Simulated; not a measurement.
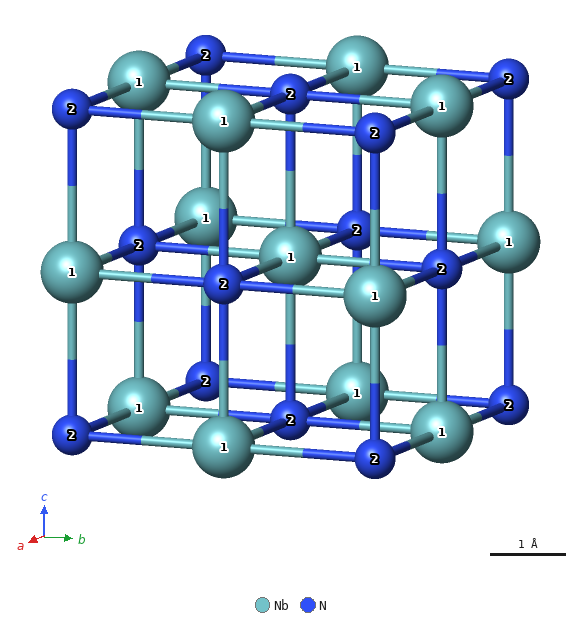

Fig. 1: The input geometry (ball-and-stick view of the cell 4 times as large as that of the calculation, set on its symmetry axes, seen slightly off an axis; atoms are numbered from 1 in the order of the input).

**Single-point calculation, with input and output: NbN**

NbN (2 atoms in the cell), computed with DFT, PBE, plane waves, PAW, no spin polarisation.

The structure derives from an entry of the Crystallography Open Database. Figures and captions count atoms from 1; the log counts them from 0 in places.

Input file
```yaml
crystal:
  lattice:
    - [0.0, 2.2129131052, 2.2129131052]
    - [2.2129131052, 0.0, 2.2129131052]
    - [2.2129131052, 2.2129131052, 0.0]
  atoms:
    - { symbol: Nb, position: [0.5, 0.5, 0.5] }
    - { symbol: "N", position: [0.0, 0.0, 0.0] }
basis:
  ecutwfc: 420
kpoints:
  mp_grid: { grid: [6, 6, 6] }
  band_path:
    path:
      - [[0.0, 0.0, 0.0], [0.5, 0.0, 0.5], [0.625, 0.25, 0.625]]
      - [[0.375, 0.375, 0.75], [0.0, 0.0, 0.0], [0.5, 0.5, 0.5], [0.5, 0.25, 0.75], [0.5, 0.0, 0.5]]
    npoints: 14
hamiltonian:
  xc: pbe
scf:
  occupations: { method: fermi_dirac, width: 0.15 }
  n_extra_bands: 6
output:
  forces: true
  stress: true
  eigenvalues: true
  populations: true
  dos: { projected: true, de: 0.02, nscf_kmesh: { grid: [9, 9, 9] } }
  bader: true
  write_density: true
  write_potential: true
  elf: true
  volumetric_format: npy
```

Run on 1 thread of AMD EPYC (Zen 3), 189 GiB of memory available, shared host.

Launched with:
```bash
dft run input.yaml --threads 1 --pin off --max-ram 2560MiB --backend cpu --events-out ev --progress --plain --runs-dir out
```

What the program printed
```
scf.n_extra_bands = 6 over 9 filled bands (N_el = 18.0): the run solves 15 bands
Engine: dft, x86_64-unknown-linux-gnu
Pseudopotentials: kind: paw
Pseudopotential: Nb, paw, valence charge 13, recommended cutoff 420 eV (normal), Nb.paw
Pseudopotential: N, paw, valence charge 5, recommended cutoff 420 eV (normal), N.paw
Functional definition: PBE
  parameter kappa = 0.804
  parameter beta = 0.06672455060314922
  exchange = pbe_x(kappa = kappa, mu = beta*pi^2/3)
  correlation = pbe_c(beta = beta)
Crystal: 2 atoms, lattice volume = 21.673 Å³
Basis set: ecut = 420 eV, 411 PW (Γ), exchange–correlation on 48×48×48 points (8 copies of the dense FFT grid, shifted against one another)
Bands: 15, of which v1, the nominal top of the filled ones, is band 9 counted from 1 (8 counted from 0)
Symmetry: 48 space group operations
Space group: Fm-3m (ITA 225), of the structure as read, at distance tolerance 2.8e-5 Å
k-points: 16 of 216
Non-local potential: Nb, projectors of the file, l = 0: 3, l = 1: 2, l = 2: 2, l = 3: 1
Non-local potential: N, projectors of the file, l = 0: 2, l = 1: 2, l = 2: 1
PAW form: soft (Blöchl's): semilocal exchange-correlation on the pseudo side does not see the compensation charge
PAW one-centre angular grid: Nb, 590 points (default); XC on 64 Gauss nodes
PAW one-centre angular grid: N, 110 points (default); XC on 64 Gauss nodes
Initial density: superposition of atomic densities (neutral atoms: chi_scale 0, normalization atom), corrected by the library's trained network
Initial wavefunctions: pseudopotential atomic-orbital guess
Functional: x = pbe(κ = 0.804, μ = 0.2195149727645171), c = pbe(β = 0.06672455060314922)
SCF iter   1: F=—  HF=-4938.202531 eV  |F-HF|=—  |Δ(HF+E_count)|=         —  Δρ=2.60e-3  dr2=1.14e-3  ethr=1.77e-3  ⟨swp⟩=5.1  Hψ=1193  notcnv=0
preconditioner: auto → none  [metal: Δε(μ)=0.122 eV  Ē_g=12.364 eV  σ=0.150 eV  W_gap=0.20  n_scr=8 (ndim 8)  ℏωp=25.2 eV  f_vac=0.000  D(μ)=1.22/eV (n_scr^D=14)  sad-step TF]
SCF iter   2: F=—  HF=-4938.202544 eV  |F-HF|=—  |Δ(HF+E_count)|=   1.34e-5  Δρ=1.59e-3  dr2=4.86e-4  ethr=6.34e-6  ⟨swp⟩=1.7  Hψ=422  notcnv=0
SCF iter   3: F=—  HF=-4938.202560 eV  |F-HF|=—  |Δ(HF+E_count)|=   1.53e-5  Δρ=2.33e-4  dr2=1.23e-5  ethr=2.70e-6  ⟨swp⟩=1.8  Hψ=303  notcnv=0
SCF iter   4: F=—  HF=-4938.202556 eV  |F-HF|=—  |Δ(HF+E_count)|=   3.39e-6  Δρ=4.96e-5  dr2=2.87e-7  ethr=6.83e-8  ⟨swp⟩=2.8  Hψ=391  notcnv=0
iter 5 did not close the SCF: its close was put off for the readings that it lacked (scf_convergence_deferred on its scf_iter line)
SCF iter   5: F=-4938.202556 eV  HF=-4938.202556 eV  |F-HF|=5.07e-9  |Δ(HF+E_count)|=   1.60e-7  Δρ=1.11e-5  dr2=9.95e-9  ethr=1.59e-9  ⟨swp⟩=2.1  Hψ=381  notcnv=0
SCF iter   6: F=-4938.202556 eV  HF=-4938.202556 eV  |F-HF|=6.55e-10  |Δ(HF+E_count)|=   8.89e-9  Δρ=2.85e-6  dr2=1.01e-9  ethr=5.53e-11  ⟨swp⟩=4.6  Hψ=1140  notcnv=0
SCF 1 converged in 6 iterations: F = -4938.202556 eV  dr2 = 1.01e-9
  greatest PAW one-centre occupation: 0.998 electrons in one spin orbital (limit 2), on the Nb atom at site 0 (counted from 0), in its partial waves of l = 0
```

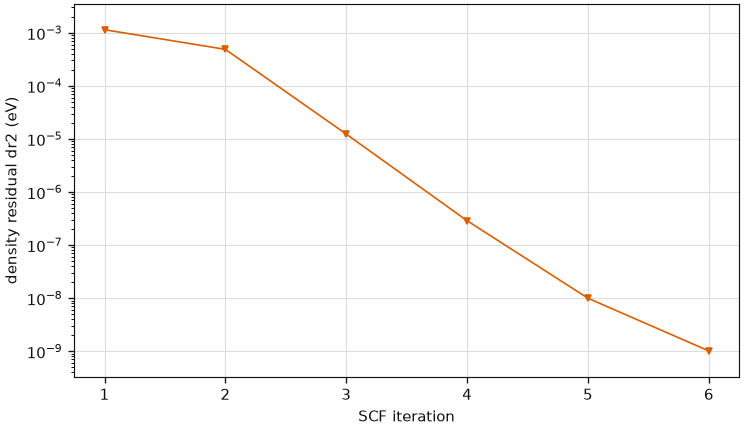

Fig. 2: Convergence of the self-consistent field: density residual dr2 against the SCF iteration. The residual falls at every step.

```
NSCF: frozen V_eff on 86 k-points
NSCF: frozen V_eff on 35 k-points
SCF converged after 6 iterations
Free energy (F): -4938.202556 eV
Harris-Foulkes:  -4938.202556 eV  (|F-HF|=6.55e-10)
Internal energy: -4938.111978 eV  (E = F + TS)
E sigma→0 (E₀):  -4938.157267 eV
Entropy (-TS):   -0.090579 eV (-45.289 meV/atom)
Fermi energy:    20.119723 eV
--- Per-component energies (eV) ---
  E_band       = -17.799166
  E_kinetic    = 527.415861
  E_local      = -737.771189  (includes V_loc(G=0)·N_el)
  E_nonlocal   = 163.751389
  E_hartree    = 222.765188
  E_xc         = -236.863260
  E_vxc        = -291.118277  (∫ρ·V_xc dr)
  E_paw        = -3199.996122  (= ΣΔE_a)
  E_vpaw       = -125.607012  (= ΣTr[D̂ρ^β])
  E_aug_tail   = 0.000087  (compensation charges beyond the density's cutoff)
  E_ewald      = -1677.413932
  E_smearing   = -0.090579  (= −TS)
  E_closure    = 0.000000  (closes the sum)
  Σ components = -4938.202556   (vs F -4938.202556, Δ=0.00e0)
--- Forces (eV/Å), atoms counted from 1 ---
  atom   1  Nb     0.00000000    -0.00000000     0.00000000
  atom   2  N     -0.00000000     0.00000000     0.00000000
  max |Σ_I F_I| component: 2.54e-29 eV/Å
--- Stress (GPa, compression-positive) ---
        0.005316      -0.000000       0.000000
       -0.000000       0.005316       0.000000
        0.000000       0.000000       0.005316
  P = ⅓ Tr σ = 0.0053 GPa (0.053 kbar)
--- Band table (eV; the first three rows and the last of 16) ---
  k-point 0: bands = ["-36.2923", "-11.9790", "-11.9790", "-11.9790", "2.6433", "16.8460", "16.8460", "16.8460", "18.1510", "18.1510", "18.1510", "19.9649", "19.9649", "23.1393", "29.4825"]
  k-point 1: bands = ["-36.2618", "-12.2384", "-12.0008", "-12.0008", "3.1891", "14.7665", "15.2947", "15.2947", "18.9022", "18.9022", "19.0340", "22.0277", "22.0277", "24.5131", "31.0041"]
  k-point 2: bands = ["-36.2000", "-12.7252", "-12.0438", "-12.0438", "4.3763", "12.2574", "13.7463", "13.7463", "20.4131", "20.4812", "20.4812", "25.0887", "25.0887", "25.8048", "32.2538"]
  k-point 15: bands = ["-36.1285", "-12.6665", "-12.4197", "-12.3211", "3.7981", "14.1035", "14.2237", "14.3156", "18.4104", "21.4712", "22.8031", "23.1480", "24.3890", "30.4156", "30.7476"]
--- Löwdin populations: 2 sites ---
  site symbol       q [e]
     0     Nb     12.2930
     1      N      5.6408
  spilling = 0.003678 (of n_electrons = 18.000000)
--- Bader charges: 2 sites ---
  site symbol  charge [e]  shift [e]
     0     Nb      1.7600     0.0011
     1      N     -1.7600     0.0011
  estimated error of the sums over rays = 5.0e-4 e
```

File bader_charges.tsv
```
# site	symbol	x_ang	y_ang	z_ang	partial_charge_e	electrons	volume_ang3	relative_density_drop	shared_charge_e	partial_wave_shift_e
# quadrature_error_electrons = 5.0e-4
0	Nb	2.2129	2.2129	2.2129	1.76003	39.23997	11.22	-	1.76003	0.00111
1	N	0.0000	0.0000	0.0000	-1.76003	8.76003	10.45	-	-1.76003	0.00111
```

Key numbers

- outcome: converged
- space group (tolerance 0.01 Å): Fm-3m (225)
- electrons treated: 18
- free energy: −4938.2026 eV
- Fermi energy: 20.120 eV
- gap on the k-point mesh: none (metallic)
- pressure: 0.01 GPa
- largest force (length of the vector): under 0.001 eV/Å
- wall time: 29 s
- peak memory: 0.31 GiB

Notes

These settings are looser than, or depart from, a standard set-up, so the numbers are not reference values for this system. Results for this metal are sensitive to the k-point mesh.
